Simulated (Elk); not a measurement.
## A series of single points on Al₃Pd

System: Al₃Pd (Pm-3m, 4 atoms in the cell).
Method: Kohn-Sham DFT of a periodic cell, LDA, APW+lo converged, no spin polarisation (Elk 11.2.3 (patched build)).

The 7 runs differ only in the geometry, by an even scaling of the cell at fixed fractional positions. The structure derives from a Materials Project entry.

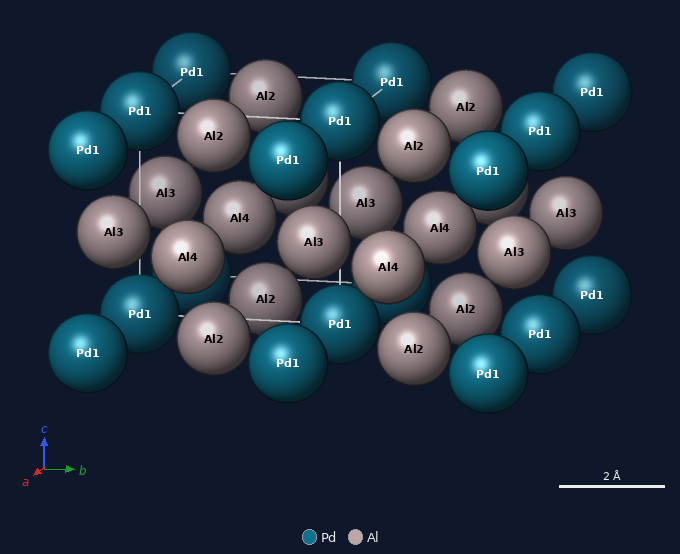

Figure 1. The structure of run 4 (spheres-only view of the cell of the calculation, repeated 2 × 2 × 1, seen slightly off an axis; atoms are numbered from 1 in the order of the input). An atom can appear more than once, as a periodic image.

**The input (elk.in) of run 4**
```
tasks
  0

xctype
  3

rgkmax
  10.0

gmaxvr
  20.0

lmaxapw
  10

lmaxo
  8

nrmtscf
  1.5

nxlo
  2

lorbcnd
  .true.

nempty
  8

epspot
  1e-06

epsengy
  1e-05

maxscl
  120

stype
  3

swidth
  0.001837466

tforce
  .true.

sppath
  './'

avec
  7.45857893855 0.00000000000 0.00000000000
  0.00000000000 7.45857893855 0.00000000000
  0.00000000000 0.00000000000 7.45857893855

atoms
  2
  'Pd.in'
  1
  0.0000000000 0.0000000000 0.0000000000   0.000 0.000 0.000
  'Al.in'
  3
  0.5000000000 0.5000000000 0.0000000000   0.000 0.000 0.000
  0.5000000000 0.0000000000 0.5000000000   0.000 0.000 0.000
  0.0000000000 0.5000000000 0.5000000000   0.000 0.000 0.000

ngridk
  7 7 7
```

**Species file Pd.in of run 4**
```
 'Pd'                                       : spsymb
 'palladium'                                : spname
  -46.0000                                  : spzn
   193991.7927                              : spmass
  0.294884E-06    2.6000    40.2224    500    : rminsp, rmt, rmaxsp, nrmt
  14                                        : nstsp
   1   0   1   2.00000  T                   : nsp, lsp, ksp, occsp, spcore
   2   0   1   2.00000  T
   2   1   1   2.00000  T
   2   1   2   4.00000  T
   3   0   1   2.00000  T
   3   1   1   2.00000  T
   3   1   2   4.00000  T
   3   2   2   4.00000  T
   3   2   3   6.00000  T
   4   0   1   2.00000  F
   4   1   1   2.00000  F
   4   1   2   4.00000  F
   4   2   2   4.00000  F
   4   2   3   6.00000  F
   1                                        : apword
    0.1500   0  F                           : apwe0, apwdm, apwve
   0                                        : nlx
   6                                        : nlorb
   0   2                                    : lorbl, lorbord
    0.1500   0  F                           : lorbe0, lorbdm, lorbve
    0.1500   1  F
   1   2                                    : lorbl, lorbord
    0.1500   0  F                           : lorbe0, lorbdm, lorbve
    0.1500   1  F
   2   2                                    : lorbl, lorbord
    0.1500   0  F                           : lorbe0, lorbdm, lorbve
    0.1500   1  F
   0   2                                    : lorbl, lorbord
    0.1500   0  F                           : lorbe0, lorbdm, lorbve
   -3.1379   0  T
   1   2                                    : lorbl, lorbord
    0.1500   0  F                           : lorbe0, lorbdm, lorbve
   -1.8352   0  T
   2   2                                    : lorbl, lorbord
    0.1500   0  F                           : lorbe0, lorbdm, lorbve
   -0.1522   0  T
```

**Species file Al.in of run 4**
```
 'Al'                                       : spsymb
 'aluminium'                                : spname
  -13.0000                                  : spzn
   49184.33496                              : spmass
  0.554700E-06    2.2000    55.3437    400    : rminsp, rmt, rmaxsp, nrmt
   6                                        : nstsp
   1   0   1   2.00000  T                   : nsp, lsp, ksp, occsp, spcore
   2   0   1   2.00000  T
   2   1   1   2.00000  F
   2   1   2   4.00000  F
   3   0   1   2.00000  F
   3   1   1   1.00000  F
   1                                        : apword
    0.1500   0  F                           : apwe0, apwdm, apwve
   0                                        : nlx
  4    : nlorb
   0   2                                    : lorbl, lorbord
    0.1500   0  F                           : lorbe0, lorbdm, lorbve
    0.1500   1  F
   1   2                                    : lorbl, lorbord
    0.1500   0  F                           : lorbe0, lorbdm, lorbve
    0.1500   1  F
   1   2                                    : lorbl, lorbord
    0.1500   0  F                           : lorbe0, lorbdm, lorbve
   -2.5562   0  T
   2   2
    0.3000   0  F
    0.3000   1  F
```

Command:
```bash
OMP_NUM_THREADS=4 elk
```

Lattice vectors (Å) and fractional positions of run 4:
```
   3.946910    0.000000    0.000000
   0.000000    3.946910    0.000000
   0.000000    0.000000    3.946910
Pd  0.000000  0.000000  0.000000
Al  0.500000  0.500000  0.000000
Al  0.500000  0.000000  0.500000
Al  0.000000  0.500000  0.500000
```

Run 3 differs from it as follows:
```diff
-  7.45857893855 0.00000000000 0.00000000000
-  0.00000000000 7.45857893855 0.00000000000
-  0.00000000000 0.00000000000 7.45857893855
+  7.40851985351 0.00000000000 0.00000000000
+  0.00000000000 7.40851985351 0.00000000000
+  0.00000000000 0.00000000000 7.40851985351
```

**Results, with one run withheld**

```tsv
run	volume per atom (Å³)	free energy per atom, from the lowest run given (meV)
1	14.449	2.03
2	14.756	0.00
3	15.064	?
4	15.371	10.08
5	15.679	21.18
6	15.986	35.71
7	16.294	53.32
```

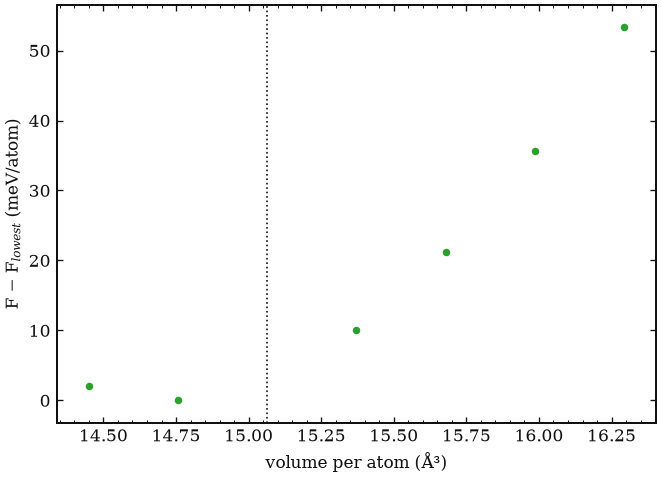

Figure 2. Free energy per atom of the runs given; the dotted line marks run 3.

Fit the runs given and predict run 3.

A cubic polynomial in V^(−2/3) (the Birch–Murnaghan form), fitted to the 6 runs given, misses them by at most 0.01 meV per atom. With x = V^(−2/3) − 0.16156 Å⁻², it reads F = 10.942 − 4455.8 x + 4.4809e+05 x² + 8.9716e+05 x³ (meV per atom). At run 3 it gives 2.87 meV per atom, and the run itself gives 2.86. The fit has its minimum at 14.724 Å³ per atom, where V d²F/dV² gives 124 GPa: the bulk modulus at this level, since symmetry fixes the shape and the positions.

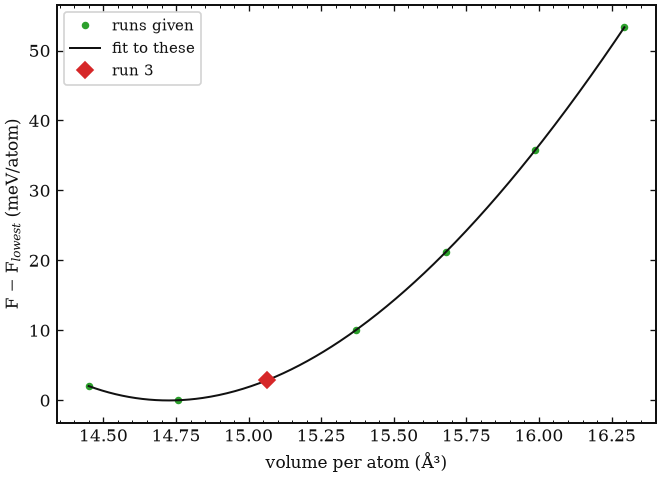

Figure 3. The fit and the withheld run.

**End of the output (run 3)**
```
[...]
 total in muffin-tins        :    79.11455107
 total calculated charge     :    84.99846296
 total charge                :    85.00000000
 error                       :   0.1537035212E-02

┌──────────────────────────────┐
│ Self-consistent loop stopped │
└──────────────────────────────┘

Warning : core states of species 2 leak from the muffin-tin :   0.5015536027E-03

Wrote STATE.OUT

Forces :
 species :    1 (Pd)
  atom :    1
   Hellmann-Feynman          :     0.00000000    0.00000000    0.00000000
   IBS                       :    -0.00000000   -0.00000000    0.00000000
   total force               :    -0.00000000   -0.00000000    0.00000000
   total magnitude           :     0.00000000
 species :    2 (Al)
  atom :    1
   Hellmann-Feynman          :     0.00000000    0.00000000    0.00000000
   IBS                       :    -0.00000000   -0.00000000    0.00000000
   total force               :     0.00000000   -0.00000000    0.00000000
   total magnitude           :     0.00000000
  atom :    2
   Hellmann-Feynman          :     0.00000000   -0.00000000    0.00000000
   IBS                       :    -0.00000000    0.00000000    0.00000000
   total force               :     0.00000000    0.00000000    0.00000000
   total magnitude           :     0.00000000
  atom :    3
   Hellmann-Feynman          :    -0.00000000    0.00000000    0.00000000
   IBS                       :     0.00000000   -0.00000000    0.00000000
   total force               :     0.00000000   -0.00000000    0.00000000
   total magnitude           :     0.00000000
```

Warnings of the run: core states of species 2 leak from the muffin-tin.

Cost: 7 timed runs behind this (LDA equation of state; inputs of 4 atoms) needed 90 s to 1.8 min of wall time each (median 98 s), on 4 threads of Intel Xeon at 2.5 GHz (Skylake/Cascade Lake). The hosts were shared with other jobs, which can slow a run.
